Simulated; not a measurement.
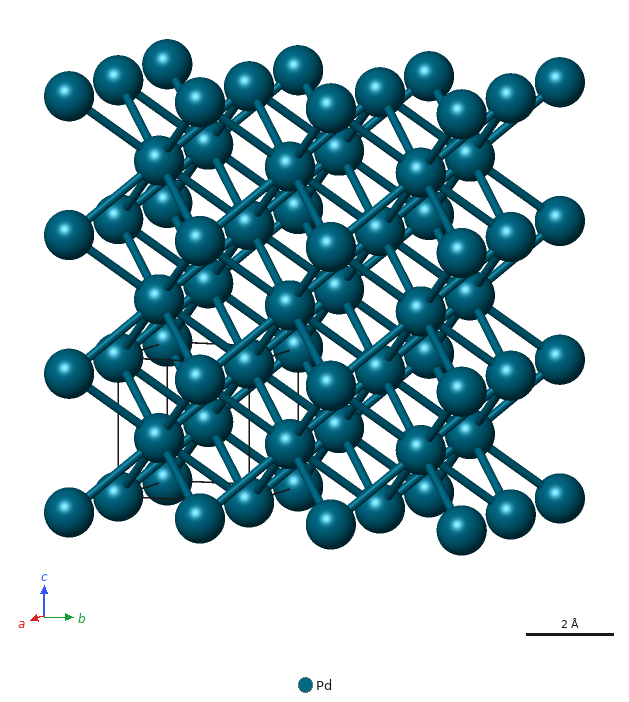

*The structure (ball-and-stick view of the cell 2 times as large as that of the calculation, set on its symmetry axes, repeated 2 × 3 × 3, seen slightly off an axis).*

Near neighbours in the crystal (not all of them lie inside the picture): Pd has 8 Pd at 2.80 Å.

## Run report: Pd, single-point calculation

Pd (1 atom in the cell), computed with DFT, PBE, plane waves, PAW, Ueff = 4 eV on Pd d, no spin polarisation (unnamed code).

The structure derives from a Materials Project entry.

Input:
```yaml
crystal:
  lattice:
    - [-1.6192607184, 1.6192607184, 1.6192607184]
    - [1.6192607184, -1.6192607184, 1.6192607184]
    - [1.6192607184, 1.6192607184, -1.6192607184]
  atoms:
    - { symbol: Pd, position: [0.0, 0.0, 0.0] }
kpoints:
  mp_grid: { grid: [18, 18, 18] }
hamiltonian:
  xc: pbe
  pseudopotentials: { kind: paw, source: jth }
  hubbard: { sites: [{ species: Pd, l: d, u_eff: 4.0 }], double_counting: fll }
scf:
  occupations: { method: gaussian, width: 0.1 }
  n_extra_bands: 16
output:
  forces: true
  eigenvalues: true
  stress: true
```

Machine: 1 thread of Intel Xeon (Sapphire Rapids), 192 GiB of memory available, shared host.

Launch command:
```bash
dft run input.yaml --threads 1 --pin off --max-ram 2560MiB --backend cpu --events-out ev --progress --plain --runs-dir out
```

What the program printed:
```
Warning: [file] the checks of this Pd dataset prove no rule for summing its radial tables, as where they were carried onto another mesh than they were made on, and Gregory's rule is taken, under which a leading mesh point left out moves its sums only by what lay on the interval it spanned. That does not make them correct, and they differ from Quantum ESPRESSO's on this file; a re-export a fraction of a mesh step off can move them. hamiltonian.pseudopotentials.radial_quadrature: simpson_from_first_knot sums it by `pw.x`'s rule; on a PAW file no value gives `pw.x`'s numbers. What more to know: hamiltonian.pseudopotentials.radial_quadrature, in the input reference
Pd: projections on atomic orbitals take those of the free atom [Ar 3d10] 4s2 4p6 4d10 5s0, of charge +0.00 (hamiltonian.pseudopotentials.projection_atoms); the dataset's partial waves leave at most 1.1e-4 of an orbital's norm unspanned inside its sphere
scf.n_extra_bands = 16 over 9 filled bands (N_el = 18.0): the run solves 25 bands
Engine: dft, x86_64-unknown-linux-gnu
Pseudopotentials: kind: paw
Pseudopotential: Pd, paw, valence charge 18, recommended cutoff 1110 eV (normal), Pd.paw
Functional definition: PBE
  parameter kappa = 0.804
  parameter beta = 0.06672455060314922
  exchange = pbe_x(kappa = kappa, mu = beta*pi^2/3)
  correlation = pbe_c(beta = beta)
Crystal: 1 atoms, lattice volume = 16.983 Å³
Basis set: ecut = 1110 eV, 1433 PW (Γ), exchange–correlation on 64×64×64 points (8 copies of the dense FFT grid, shifted against one another)
Bands: 25, of which v1, the nominal top of the filled ones, is band 9 counted from 1 (8 counted from 0)
Symmetry: 48 space group operations
Space group: Im-3m (ITA 229), of the structure as read, at distance tolerance 2.6e-5 Å
k-points: 195 of 5832
Non-local potential: Pd, projectors of the file, l = 0: 2, l = 1: 2, l = 2: 2
PAW form: soft (Blöchl's): semilocal exchange-correlation on the pseudo side does not see the compensation charge
PAW one-centre angular grid: Pd, 590 points (default); XC on 134 of its mesh's 942 points in the sphere
Initial density: superposition of atomic densities (chi_scale 0.1, normalization cell)
Initial wavefunctions: pseudopotential atomic-orbital guess
Functional: x = pbe(κ = 0.804, μ = 0.2195149727645171), c = pbe(β = 0.06672455060314922)
iter 1 solved again at ethr=1.20e-3 eV; its pass at ethr=3.10e-3 eV (dr2=2.16e-1 eV) is discarded
SCF iter   1: F=—  HF=-6965.176439 eV  |F-HF|=—  |Δ(HF+E_count)|=         —  Δρ=3.87e-2  dr2=2.24e-1  ethr=1.20e-3  ⟨swp⟩=2.7  Hψ=40766  notcnv=0
preconditioner: auto → Kerker (q_TF=auto, 2.755 Å⁻¹)  [metal: Δε(μ)=0.001 eV  Ē_g=32.171 eV  σ=0.100 eV  W_gap=0.01  n_scr=12 (ndim 8)  ℏωp=28.5 eV  f_vac=0.000  D(μ)=1.73/eV (n_scr^D=18)]
SCF iter   2: F=—  HF=-6965.158390 eV  |F-HF|=—  |Δ(HF+E_count)|=   1.80e-2  Δρ=1.15e-2  dr2=1.71e-2  ethr=1.20e-3  ⟨swp⟩=2.0  Hψ=7929  notcnv=0
SCF iter   3: F=—  HF=-6965.163562 eV  |F-HF|=—  |Δ(HF+E_count)|=   5.17e-3  Δρ=7.72e-3  dr2=9.97e-3  ethr=9.50e-5  ⟨swp⟩=1.7  Hψ=6240  notcnv=0  defer=63
SCF iter   4: F=—  HF=-6965.162609 eV  |F-HF|=—  |Δ(HF+E_count)|=   9.52e-4  Δρ=1.02e-3  dr2=1.05e-4  ethr=5.54e-5  ⟨swp⟩=1.6  Hψ=4534  notcnv=0  defer=67
SCF iter   5: F=—  HF=-6965.162704 eV  |F-HF|=—  |Δ(HF+E_count)|=   9.51e-5  Δρ=3.41e-4  dr2=6.58e-6  ethr=5.82e-7  ⟨swp⟩=2.2  Hψ=6133  notcnv=0  defer=68
SCF iter   6: F=—  HF=-6965.162706 eV  |F-HF|=—  |Δ(HF+E_count)|=   1.65e-6  Δρ=9.80e-5  dr2=7.17e-7  ethr=3.66e-8  ⟨swp⟩=1.2  Hψ=4199  notcnv=0  defer=68
SCF iter   7: F=-6965.162707 eV  HF=-6965.162707 eV  |F-HF|=1.35e-8  |Δ(HF+E_count)|=   4.26e-7  Δρ=1.77e-5  dr2=3.22e-8  ethr=5.56e-10  ⟨swp⟩=10.0  Hψ=30409  notcnv=0
SCF 1 converged in 7 iterations: F = -6965.162707 eV  dr2 = 3.22e-8
  greatest PAW one-centre occupation: 1.000 electrons in one spin orbital (limit 2), on the Pd atom at site 0 (counted from 0), in its partial waves of l = 0
SCF converged after 7 iterations
Free energy (F): -6965.162707 eV
Harris-Foulkes:  -6965.162707 eV  (|F-HF|=1.35e-8)
Internal energy: -6965.153601 eV  (E = F + TS)
E sigma→0 (E₀):  -6965.158154 eV
Entropy (-TS):   -0.009106 eV (-9.106 meV/atom)
Fermi energy:    18.903856 eV
--- Per-component energies (eV) ---
  E_band       = -131.831835
  E_kinetic    = 361.902483
  E_local      = -1323.827224  (includes V_loc(G=0)·N_el)
  E_nonlocal   = -329.755869
  E_hartree    = 460.060700
  E_xc         = -114.287714
  E_vxc        = -131.241250  (∫ρ·V_xc dr)
  E_hubbard    = 1.070958  (on-site DFT+U / exact-exchange correction)
  E_vhub       = -16.706737  (the Hubbard potential's part of the band-sum identity)
  E_paw        = -3398.937093  (= ΣΔE_a)
  E_vpaw       = 387.669536  (= ΣTr[D̂ρ^β])
  E_aug_tail   = -0.000010  (compensation charges beyond the density's cutoff)
  E_ewald      = -2621.379832
  E_smearing   = -0.009106  (= −TS)
  E_closure    = -0.000000  (closes the sum)
  Σ components = -6965.162707   (vs F -6965.162707, Δ=0.00e0)
--- Forces (eV/Å), atoms counted from 1 ---
  atom   1  Pd     0.00000000    -0.00000000     0.00000000
  max |Σ_I F_I| component: 8.38e-31 eV/Å
--- Stress (GPa, compression-positive) ---
       -9.723577      -0.000000      -0.000000
       -0.000000      -9.723577       0.000000
       -0.000000       0.000000      -9.723577
  P = ⅓ Tr σ = -9.7236 GPa (-97.236 kbar)
--- Band table (eV; the first three rows and the last of 195) ---
  k-point 0: bands = ["-63.0645", "-28.6825", "-28.6825", "-28.6825", "14.0214", "16.4016", "16.4016", "16.4016", "17.8147", "17.8147", "39.0705", "39.0705", "39.0705", "46.1956", "46.1956", "46.9686", "46.9686", "46.9686", "50.4574", "50.4574", "50.4574", "57.1383", "65.7952", "65.7952", "65.7952"]
  k-point 1: bands = ["-63.0635", "-28.6905", "-28.6854", "-28.6825", "14.1280", "16.3684", "16.4037", "16.4719", "17.7766", "17.8172", "38.9426", "39.0729", "39.1806", "44.9143", "45.3796", "46.3169", "47.1366", "48.5182", "50.5198", "50.9520", "50.9921", "57.6209", "65.4064", "65.6129", "66.0376"]
  k-point 2: bands = ["-63.0610", "-28.7133", "-28.6936", "-28.6823", "14.4257", "16.2741", "16.4163", "16.6786", "17.6871", "17.8255", "38.4212", "38.9744", "39.4968", "43.7879", "44.0116", "44.9242", "47.5429", "50.5450", "50.7137", "51.7174", "51.9165", "59.0763", "64.5726", "65.0633", "66.7026"]
  k-point 194: bands = ["-63.0078", "-28.8750", "-28.8750", "-28.8750", "14.2771", "14.2771", "18.9993", "18.9993", "18.9993", "28.9423", "28.9423", "28.9423", "35.4820", "36.3277", "36.3277", "47.9254", "56.8682", "56.8682", "56.8682", "61.2020", "61.2020", "61.2020", "64.5270", "68.3804", "68.3804"]
Occupation matrices written to [file]
```

Key numbers:

| quantity | value |
| --- | --- |
| outcome | converged |
| space group (tolerance 0.01 Å) | Im-3m (229) |
| electrons treated | 18 |
| free energy | −6965.1627 eV |
| Fermi energy | 18.904 eV |
| gap on the k-point mesh | none (metallic) |
| pressure | −9.72 GPa |
| largest force (length of the vector) | under 0.001 eV/Å |
| wall time | 17 s |
| peak memory | 0.63 GiB |

Notes:

Settings chosen away from the usual ones: hamiltonian.pseudopotentials set to {"kind": "paw", "source": "jth"}; hamiltonian.hubbard set to {"sites": [{"species": "Pd", "l": "d", "u_eff": 4.0}], "double_counting": "fll"}; scf.n_extra_bands set to 16; basis.ecutwfc removed. The cell is under a tension of 9.7 GPa at this level, so it is not at its equilibrium volume.
